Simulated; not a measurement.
**C₆H₁₄O: molecular dynamics (part 1 of 4)**

- system: C₆H₁₄O, SMILES CCOC(C)(C)C
- method: RKS BLYP-d4/def2-SVP

The geometry comes from this level: PBE0-D4/def2-TZVP. Figures and captions count atoms from 1; the log counts them from 0 in places.

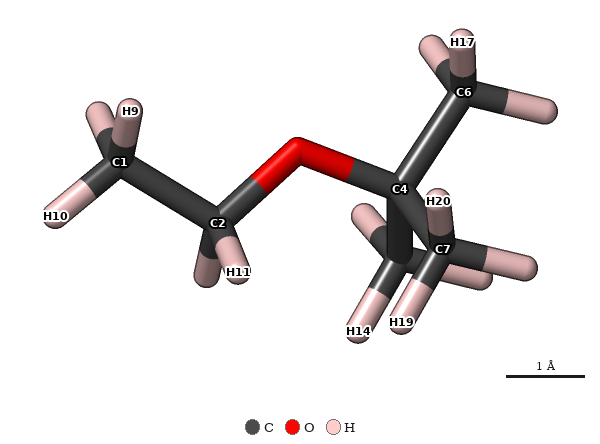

*The input geometry (stick view, seen at a tilt; atoms are numbered from 1 in the order of the input).*

## Input file
```yaml
crystal:
  periodic: [false, false, false]
  atoms:
    - {symbol: C, position_ang: [1.066408, -2.085641, -1.687181]}
    - {symbol: C, position_ang: [0.751864, -0.683943, -1.225367]}
    - {symbol: O, position_ang: [0.013749, -0.781561, -0.033273]}
    - {symbol: C, position_ang: [-0.385763, 0.430262, 0.605801]}
    - {symbol: C, position_ang: [-1.294701, 1.255448, -0.298031]}
    - {symbol: C, position_ang: [-1.157154, -0.043014, 1.825785]}
    - {symbol: C, position_ang: [0.826322, 1.246721, 1.040123]}
    - {symbol: H, position_ang: [0.146197, -2.646443, -1.862194]}
    - {symbol: H, position_ang: [1.650176, -2.615535, -0.931965]}
    - {symbol: H, position_ang: [1.640457, -2.061668, -2.616283]}
    - {symbol: H, position_ang: [1.684194, -0.124875, -1.067412]}
    - {symbol: H, position_ang: [0.180482, -0.154848, -2.000245]}
    - {symbol: H, position_ang: [-2.125065, 0.644199, -0.658691]}
    - {symbol: H, position_ang: [-0.758807, 1.658067, -1.160070]}
    - {symbol: H, position_ang: [-1.706402, 2.101833, 0.256072]}
    - {symbol: H, position_ang: [-1.520136, 0.805489, 2.409264]}
    - {symbol: H, position_ang: [-0.515042, -0.656415, 2.460825]}
    - {symbol: H, position_ang: [-2.011856, -0.648452, 1.517935]}
    - {symbol: H, position_ang: [1.376723, 1.648230, 0.186777]}
    - {symbol: H, position_ang: [1.504874, 0.629106, 1.632768]}
    - {symbol: H, position_ang: [0.508780, 2.093543, 1.652463]}
basis:
  gaussian: {orbitals: def2-SVP}
hamiltonian: {xc: {name: BLYP}, dispersion: d4}
md: {timestep: 0.5 fs, n_steps: 30, ensemble: nve, temperature: 1000, initial_velocities: maxwell_boltzmann, seed: 328}
```

Machine: 2 CPU threads, shared host.

Command:
```bash
dft run in.yaml --threads 2 --pin off --events-out ev --progress --plain --max-ram 22528MiB --backend cpu
```

## What the program printed
```
Functional definition: BLYP
  name "BLYP"
  cite "Becke, Phys. Rev. A 38, 3098 (1988) doi:10.1103/PhysRevA.38.3098"
  cite "Lee, Yang & Parr, Phys. Rev. B 37, 785 (1988) doi:10.1103/PhysRevB.37.785"
  parameter beta = 0.0042
  parameter a = 0.04918
  parameter b = 0.132
  parameter c = 0.2533
  parameter d = 0.349
  exchange = b88_x(beta = beta)
  correlation = lyp_c(a = a, b = b, c = c, d = d)
1903 factors; their error is unknown
mean field evaluation 1: about -8465.1284 eV, gradient 9.2e1 eV
mean field evaluation 2: about -8435.6995 eV, gradient 1.4e2 eV
mean field evaluation 4: about -8486.3151 eV, gradient 1.2e1 eV
mean field evaluation 8: about -8486.5834 eV, gradient 1.8e-1 eV
mean field evaluation 16: about -8486.4961 eV, gradient 6.9e-4 eV
mean field -8486.49613416 eV, -311.8729805766 hartree, gradient 5.9e-5 eV, S^2 0.000000; 0 other end points of the search recorded, 0 dependent functions left out
the calculation of the forces begins
reference -8486.49650143 eV, -311.8729940738 hartree; 29, 29 occupied and 139, 139 virtual orbitals, 1903 factors
md step     0: t =     0.00 fs  T =  1000.0 K  F+E_penalty+E_count = -8487.47790521 eV  E_kin = 2.455940 eV  conserved = -8485.02196523 eV  (29 SCF iters)
these checks for a lower state are left out or cut short: starts, cluster_reference, orbital_swaps, neighbouring_geometries, increment
1903 factors; their error is unknown
mean field -8486.41693130 eV, -311.8700699253 hartree, gradient 9.4e-6 eV, S^2 0.000000; 0 other end points of the search recorded, 0 dependent functions left out
the calculation of the forces begins
reference -8486.41729838 eV, -311.8700834152 hartree; 29, 29 occupied and 139, 139 virtual orbitals, 1903 factors
md step     1: t =     0.50 fs  T =   968.7 K  F+E_penalty+E_count = -8487.40022138 eV  E_kin = 2.379176 eV  conserved = -8485.02104500 eV  (30 SCF iters, 3 dispersion substeps)
[... from here on the SCF iterations and repeated set-up lines of each step are left out, up to the last step ...]
md step     2: t =     1.00 fs  T =   904.0 K  F+E_penalty+E_count = -8487.23852129 eV  E_kin = 2.220082 eV  conserved = -8485.01843913 eV  (31 SCF iters, 3 dispersion substeps)
md step     3: t =     1.50 fs  T =   822.2 K  F+E_penalty+E_count = -8487.03452489 eV  E_kin = 2.019390 eV  conserved = -8485.01513506 eV  (31 SCF iters, 3 dispersion substeps)
md step     4: t =     2.00 fs  T =   743.9 K  F+E_penalty+E_count = -8486.83964267 eV  E_kin = 1.826881 eV  conserved = -8485.01276176 eV  (31 SCF iters, 3 dispersion substeps)
md step     5: t =     2.50 fs  T =   683.3 K  F+E_penalty+E_count = -8486.69062139 eV  E_kin = 1.678140 eV  conserved = -8485.01248152 eV  (31 SCF iters, 3 dispersion substeps)
md step     6: t =     3.00 fs  T =   642.8 K  F+E_penalty+E_count = -8486.59255764 eV  E_kin = 1.578575 eV  conserved = -8485.01398289 eV  (32 SCF iters, 3 dispersion substeps)
md step     7: t =     3.50 fs  T =   613.7 K  F+E_penalty+E_count = -8486.52312460 eV  E_kin = 1.507270 eV  conserved = -8485.01585503 eV  (31 SCF iters, 3 dispersion substeps)
md step     8: t =     4.00 fs  T =   584.7 K  F+E_penalty+E_count = -8486.45293145 eV  E_kin = 1.436051 eV  conserved = -8485.01688013 eV  (31 SCF iters, 3 dispersion substeps)
md step     9: t =     4.50 fs  T =   548.6 K  F+E_penalty+E_count = -8486.36402210 eV  E_kin = 1.347265 eV  conserved = -8485.01675694 eV  (31 SCF iters, 3 dispersion substeps)
md step    10: t =     5.00 fs  T =   504.8 K  F+E_penalty+E_count = -8486.25551978 eV  E_kin = 1.239643 eV  conserved = -8485.01587664 eV  (31 SCF iters, 3 dispersion substeps)
md step    11: t =     5.50 fs  T =   457.6 K  F+E_penalty+E_count = -8486.13870643 eV  E_kin = 1.123911 eV  conserved = -8485.01479552 eV  (31 SCF iters, 3 dispersion substeps)
md step    12: t =     6.00 fs  T =   413.3 K  F+E_penalty+E_count = -8486.02897878 eV  E_kin = 1.015083 eV  conserved = -8485.01389572 eV  (31 SCF iters, 3 dispersion substeps)
md step    13: t =     6.50 fs  T =   377.3 K  F+E_penalty+E_count = -8485.93992395 eV  E_kin = 0.926622 eV  conserved = -8485.01330147 eV  (31 SCF iters, 3 dispersion substeps)
md step    14: t =     7.00 fs  T =   353.5 K  F+E_penalty+E_count = -8485.88110984 eV  E_kin = 0.868170 eV  conserved = -8485.01293948 eV  (31 SCF iters, 3 dispersion substeps)
md step    15: t =     7.50 fs  T =   344.5 K  F+E_penalty+E_count = -8485.85883767 eV  E_kin = 0.846167 eV  conserved = -8485.01267094 eV  (31 SCF iters, 3 dispersion substeps)
md step    16: t =     8.00 fs  T =   352.4 K  F+E_penalty+E_count = -8485.87789073 eV  E_kin = 0.865440 eV  conserved = -8485.01245079 eV  (31 SCF iters, 3 dispersion substeps)
md step    17: t =     8.50 fs  T =   378.5 K  F+E_penalty+E_count = -8485.94192440 eV  E_kin = 0.929490 eV  conserved = -8485.01243484 eV  (31 SCF iters, 3 dispersion substeps)
md step    18: t =     9.00 fs  T =   422.7 K  F+E_penalty+E_count = -8486.05098341 eV  E_kin = 1.038050 eV  conserved = -8485.01293362 eV  (32 SCF iters, 3 dispersion substeps)
md step    19: t =     9.50 fs  T =   481.6 K  F+E_penalty+E_count = -8486.19693130 eV  E_kin = 1.182741 eV  conserved = -8485.01419056 eV  (32 SCF iters, 3 dispersion substeps)
md step    20: t =    10.00 fs  T =   547.2 K  F+E_penalty+E_count = -8486.36010327 eV  E_kin = 1.343981 eV  conserved = -8485.01612212 eV  (32 SCF iters, 3 dispersion substeps)
md step    21: t =    10.50 fs  T =   607.8 K  F+E_penalty+E_count = -8486.51090427 eV  E_kin = 1.492665 eV  conserved = -8485.01823944 eV  (32 SCF iters, 3 dispersion substeps)
md step    22: t =    11.00 fs  T =   650.5 K  F+E_penalty+E_count = -8486.61742948 eV  E_kin = 1.597613 eV  conserved = -8485.01981607 eV  (31 SCF iters, 3 dispersion substeps)
md step    23: t =    11.50 fs  T =   666.3 K  F+E_penalty+E_count = -8486.65660661 eV  E_kin = 1.636436 eV  conserved = -8485.02017089 eV  (31 SCF iters, 3 dispersion substeps)
md step    24: t =    12.00 fs  T =   653.7 K  F+E_penalty+E_count = -8486.62446348 eV  E_kin = 1.605496 eV  conserved = -8485.01896785 eV  (31 SCF iters, 3 dispersion substeps)
md step    25: t =    12.50 fs  T =   620.6 K  F+E_penalty+E_count = -8486.54075905 eV  E_kin = 1.524233 eV  conserved = -8485.01652622 eV  (31 SCF iters, 3 dispersion substeps)
md step    26: t =    13.00 fs  T =   582.1 K  F+E_penalty+E_count = -8486.44344118 eV  E_kin = 1.429489 eV  conserved = -8485.01395169 eV  (31 SCF iters, 3 dispersion substeps)
md step    27: t =    13.50 fs  T =   553.4 K  F+E_penalty+E_count = -8486.37168356 eV  E_kin = 1.359041 eV  conserved = -8485.01264254 eV  (30 SCF iters, 3 dispersion substeps)
md step    28: t =    14.00 fs  T =   542.4 K  F+E_penalty+E_count = -8486.34529669 eV  E_kin = 1.332070 eV  conserved = -8485.01322693 eV  (31 SCF iters, 3 dispersion substeps)
md step    29: t =    14.50 fs  T =   545.8 K  F+E_penalty+E_count = -8486.35557267 eV  E_kin = 1.340560 eV  conserved = -8485.01501220 eV  (31 SCF iters, 3 dispersion substeps)
these checks for a lower state are left out or cut short: starts, cluster_reference, orbital_swaps, neighbouring_geometries, increment
1903 factors; their error is unknown
mean field -8485.40788254 eV, -311.8329880672 hartree, gradient 1.2e-5 eV, S^2 0.000000; 0 other end points of the search recorded, 0 dependent functions left out
the calculation of the forces begins
reference -8485.40824951 eV, -311.8330015532 hartree; 29, 29 occupied and 139, 139 virtual orbitals, 1903 factors
1903 factors; their error is unknown
mean field evaluation 256: about -8437.7543 eV, gradient 1.3e2 eV
mean field -8485.40788254 eV, -311.8329880672 hartree, gradient 2.6e-5 eV, S^2 0.000000; 1 other end points of the search recorded, 0 dependent functions left out
the calculation of the forces begins
reference -8485.40824951 eV, -311.8330015532 hartree; 29, 29 occupied and 139, 139 virtual orbitals, 1903 factors
md step    30: t =    15.00 fs  T =   553.1 K  F+E_penalty+E_count = -8486.37507719 eV  E_kin = 1.358394 eV  conserved = -8485.01668364 eV  (31 SCF iters, 3 dispersion substeps)
```

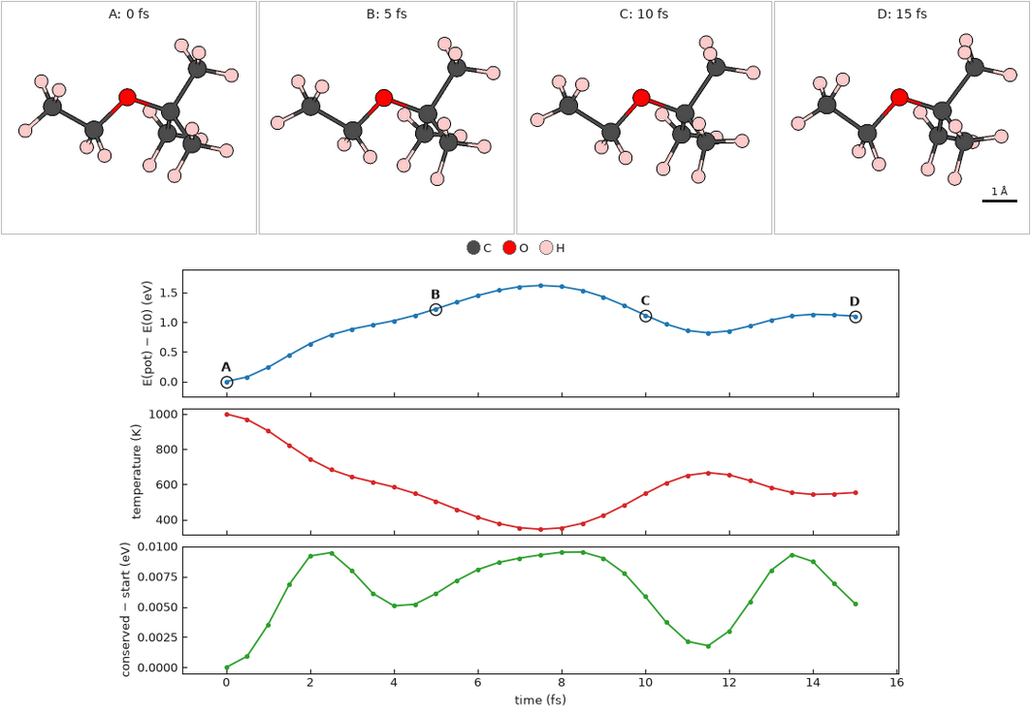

*Frames of the molecular dynamics (ball-and-stick, seen at a tilt) above the curves, on which the letters mark them.*

The trajectory kept here has 31 frames over 15 fs. The temperature starts at 1000 K, ranges from 345 to 1000 K and averages 531 K over the second half. The potential energy ends 1.103 eV above its first value. The conserved quantity stays within 0.0095 eV. After an unweighted best fit of the last frame on the first, the root-mean-square displacement is 0.26 Å, and H9 has moved furthest (0.44 Å).

```
Total energy: -8486.37544416 eV, -311.8685453010 hartree
Atom 0 at     1.083489    -2.108666    -1.621514 Å, force     0.284018     0.675130     1.706627 eV/Å
Atom 1 at     0.783207    -0.591216    -1.285854 Å, force     2.250782    -1.111070     0.949069 eV/Å
Atom 2 at    -0.007812    -0.790429    -0.084928 Å, force     0.052407     0.702869    -0.788422 eV/Å
Atom 3 at    -0.436793     0.404618     0.556194 Å, force    -0.578310     1.291057     1.054039 eV/Å
Atom 4 at    -1.310320     1.295496    -0.421503 Å, force    -1.161650    -0.772632     3.055017 eV/Å
Atom 5 at    -1.097546    -0.042634     1.974340 Å, force     0.432899    -1.451504    -2.129376 eV/Å
Atom 6 at     0.778570     1.183172     1.044249 Å, force     1.899955     0.251730     0.660802 eV/Å
Atom 7 at     0.066461    -2.470884    -1.814285 Å, force    -0.030813    -0.620241    -0.721276 eV/Å
Atom 8 at     1.323190    -2.617081    -0.599046 Å, force     0.141783     0.703985    -1.472403 eV/Å
Atom 9 at     1.873009    -2.323373    -2.385681 Å, force    -0.563889     0.093371     0.159977 eV/Å
Atom 10 at     1.737812     0.114272    -1.186009 Å, force    -1.181557    -1.401124     0.511837 eV/Å
Atom 11 at     0.279352    -0.077228    -2.086028 Å, force    -1.126888     0.224105    -0.812283 eV/Å
Atom 12 at    -2.129598     0.641376    -0.778782 Å, force     0.105094     0.353712    -0.629914 eV/Å
Atom 13 at    -0.707429     1.833996    -1.102740 Å, force     0.951716     0.176991    -1.772912 eV/Å
Atom 14 at    -1.764896     2.161583     0.134858 Å, force    -0.079783    -0.575786     0.163695 eV/Å
Atom 15 at    -1.154065     0.754397     2.705186 Å, force    -0.192009     0.594083     0.275159 eV/Å
Atom 16 at    -0.389498    -0.829738     2.326028 Å, force    -0.096240     0.284366     0.190763 eV/Å
Atom 17 at    -2.056289    -0.585689     1.871252 Å, force    -0.222131     0.254883    -0.144070 eV/Å
Atom 18 at     1.390748     1.835245     0.321644 Å, force    -0.964340    -0.554166     0.627604 eV/Å
Atom 19 at     1.490219     0.398568     1.432006 Å, force    -0.099435     0.415962    -0.273293 eV/Å
Atom 20 at     0.513644     1.728071     1.982039 Å, force     0.178390     0.464278    -0.610640 eV/Å
Dipole moment:     0.017841     0.206512    -0.057404 e Å
```

## Trajectory as extended XYZ (Å, eV, eV/Å), 31 frames, from step=0 to step=30
```
21
Properties=species:S:1:pos:R:3:forces:R:3 step=0 time_fs=0.0 energy=-8487.47790 temperature=1000.0
C     1.0664   -2.0856   -1.6872    0.0493   0.0389  -0.0788
C     0.7519   -0.6839   -1.2254    0.0048  -0.1454  -0.0079
O     0.0137   -0.7816   -0.0333   -0.1153  -0.5769   0.1890
C    -0.3858    0.4303    0.6058   -0.0625   0.0859   0.1011
C    -1.2947    1.2554   -0.2980   -0.0336   0.0552  -0.0045
C    -1.1572   -0.0430    1.8258   -0.0507   0.0282   0.0802
C     0.8263    1.2467    1.0401    0.0198   0.0554   0.0293
H     0.1462   -2.6464   -1.8622   -0.4618  -0.3006  -0.0781
H     1.6502   -2.6155   -0.9320    0.2845  -0.2854   0.3830
H     1.6405   -2.0617   -2.6163    0.2912  -0.0220  -0.4706
H     1.6842   -0.1249   -1.0674    0.4816   0.3071   0.0024
H     0.1805   -0.1548   -2.0002   -0.2240   0.2921  -0.4368
H    -2.1251    0.6442   -0.6587   -0.4041  -0.2807  -0.1947
H    -0.7588    1.6581   -1.1601    0.2232   0.2073  -0.4244
H    -1.7064    2.1018    0.2561   -0.2175   0.4272   0.2291
H    -1.5201    0.8055    2.4093   -0.1915   0.3888   0.3073
H    -0.5150   -0.6564    2.4608    0.2927  -0.3141   0.3135
H    -2.0119   -0.6485    1.5179   -0.4116  -0.3103  -0.1307
H     1.3767    1.6482    0.1868    0.2885   0.2053  -0.3847
H     1.5049    0.6291    1.6328    0.3477  -0.2840   0.2802
H     0.5088    2.0935    1.6525   -0.1105   0.4280   0.2960
21
Properties=species:S:1:pos:R:3:forces:R:3 step=1 time_fs=0.5 energy=-8487.40022 temperature=968.7
C     1.0650   -2.0844   -1.6868    0.5456  -0.1335   0.5684
C     0.7509   -0.6799   -1.2244    0.7203  -0.1999   0.2858
O     0.0157   -0.7818   -0.0380   -0.3294  -0.5177   0.4437
C    -0.3875    0.4382    0.5979   -0.1227  -0.4820   0.4360
C    -1.2905    1.2543   -0.3005   -0.6280  -0.0507   0.8041
C    -1.1558   -0.0436    1.8337    0.3068  -0.1306  -0.3650
C     0.8226    1.2405    1.0397    0.2317   0.3151  -0.2152
H     0.1535   -2.6417   -1.8682   -0.7382  -0.4204  -0.0435
H     1.6484   -2.6171   -0.9078   -0.0385  -0.0411  -0.0190
H     1.6413   -2.0978   -2.6078    0.4433   0.1139  -0.6196
H     1.6868   -0.1010   -1.0429    0.0927  -0.0016  -0.2395
H     0.1763   -0.1697   -1.9868   -0.4369   0.6183  -0.8482
H    -2.1158    0.6538   -0.6754   -0.5718  -0.4306  -0.1457
H    -0.7722    1.6363   -1.1454    0.8008   0.7221  -1.2378
H    -1.7045    2.0925    0.2720   -0.1774   0.3764   0.0662
H    -1.5080    0.7905    2.4206   -0.3128   0.7829   0.5382
H    -0.5042   -0.6573    2.4596    0.2620  -0.3343   0.2664
H    -2.0166   -0.6364    1.5323   -0.4839  -0.4294  -0.1776
H     1.3749    1.6707    0.1887    0.1632   0.0185  -0.1469
H     1.4954    0.6063    1.6237    0.3421  -0.1868   0.2569
H     0.4964    2.0838    1.6512   -0.0689   0.4114   0.3923
21
Properties=species:S:1:pos:R:3:forces:R:3 step=2 time_fs=1.0 energy=-8487.23852 temperature=904.0
C     1.0637   -2.0832   -1.6863    0.9928  -0.3017   1.0900
C     0.7500   -0.6758   -1.2234    1.3726  -0.2351   0.5424
O     0.0176   -0.7821   -0.0428   -0.5353  -0.4612   0.6924
C    -0.3894    0.4460    0.5902   -0.1600  -1.0426   0.7643
C    -1.2864    1.2532   -0.3029   -1.2899  -0.1520   1.6243
C    -1.1544   -0.0442    1.8415    0.6045  -0.3037  -0.7538
C     0.8189    1.2343    1.0392    0.4616   0.5950  -0.4090
H     0.1589   -2.6380   -1.8743   -0.9590  -0.5060  -0.0025
H     1.6466   -2.6188   -0.8837   -0.3227   0.1721  -0.3909
H     1.6432   -2.1336   -2.6008    0.5455   0.2379  -0.6857
H     1.6897   -0.0772   -1.0190   -0.2564  -0.2918  -0.4823
H     0.1710   -0.1830   -1.9753   -0.6261   0.9070  -1.2161
H    -2.1079    0.6624   -0.6924   -0.6946  -0.5452  -0.0792
H    -0.7837    1.6163   -1.1337    1.3780   1.2277  -2.0673
H    -1.7031    2.0841    0.2880   -0.1247   0.3052  -0.1198
H    -1.4966    0.7774    2.4332   -0.4066   1.1209   0.7395
H    -0.4927   -0.6589    2.4591    0.2017  -0.3294   0.1957
H    -2.0224   -0.6254    1.5463   -0.5115  -0.5134  -0.2061
H     1.3735    1.6933    0.1903    0.0343  -0.1817   0.0948
H     1.4867    0.5831    1.6152    0.3091  -0.0620   0.2106
H     0.4838    2.0751    1.6508   -0.0131   0.3599   0.4587
21
Properties=species:S:1:pos:R:3:forces:R:3 step=3 time_fs=1.5 energy=-8487.03452 temperature=822.2
C     1.0626   -2.0820   -1.6856    1.3613  -0.4772   1.4461
C     0.7494   -0.6718   -1.2222    1.8943  -0.2344   0.7020
O     0.0194   -0.7825   -0.0474   -0.7301  -0.4070   0.9307
C    -0.3912    0.4535    0.5825   -0.1726  -1.5877   1.0845
C    -1.2826    1.2520   -0.3049   -1.9183  -0.1975   2.2750
C    -1.1529   -0.0448    1.8492    0.8133  -0.4476  -1.0583
C     0.8153    1.2283    1.0386    0.6882   0.8819  -0.5362
H     0.1621   -2.6356   -1.8804   -1.0968  -0.5410   0.0481
H     1.6440   -2.6200   -0.8605   -0.5536   0.3421  -0.7091
H     1.6463   -2.1689   -2.5954    0.5853   0.3569  -0.6578
H     1.6919   -0.0541   -0.9963   -0.5419  -0.5461  -0.7124
H     0.1642   -0.1942   -1.9668   -0.7509   1.1227  -1.4881
H    -2.1017    0.6697   -0.7096   -0.7605  -0.6163   0.0071
H    -0.7918    1.5993   -1.1270    1.8499   1.6464  -2.7472
H    -1.7019    2.0764    0.3038   -0.0675   0.2290  -0.3150
H    -1.4862    0.7669    2.4475   -0.4566   1.3566   0.8764
H    -0.4807   -0.6614    2.4590    0.1165  -0.3028   0.1082
H    -2.0295   -0.6156    1.5597   -0.4870  -0.5575  -0.2140
H     1.3721    1.7154    0.1922   -0.0846  -0.3814   0.3169
H     1.4788    0.5598    1.6072    0.2554   0.0840   0.1484
H     0.4712    2.0673    1.6516    0.0562   0.2769   0.4949
```

Time and hardware: the run behind this (21 atoms in its input) took 2.3 min on 2 threads of AMD EPYC 7R13. The machine was shared, and the program was a development build.
